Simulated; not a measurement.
# The band structure of CsSnI₃

CsSnI₃ (space group Pm3̄m, No. 221), a = 6.206 Å. These bands were calculated with the r²SCAN functional (a plane-wave cutoff of 500 eV and 4 × 4 × 4 k-points). Zero is the top of the valence band.

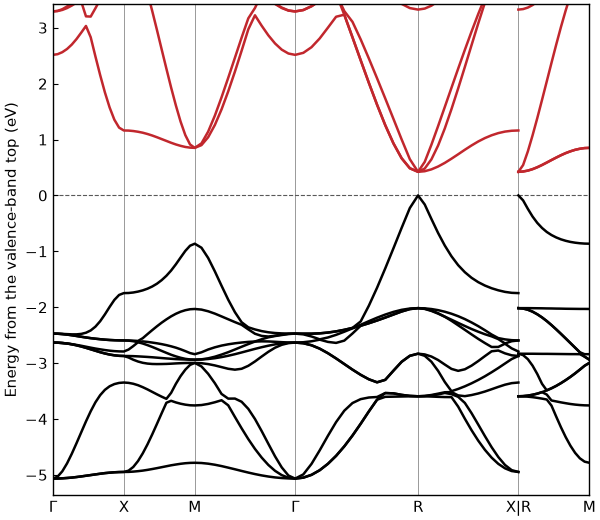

Both band edges lie at R on this path. The smallest gap on the path, 0.42 eV, is a vertical one to within 0.01 eV. The top valence bands (9 of them) reach down to −5.1 eV. The run leaves out spin–orbit coupling, which for I and Sn splits and shifts bands noticeably.

The run (SCF, bands and DOS, r2SCAN, CsSnI3, 5 atoms, k-mesh 4×4×4, cutoff 500 eV, dense mesh 8×8×8) took 81 s on 2 threads of Arm Neoverse V1, shared host.
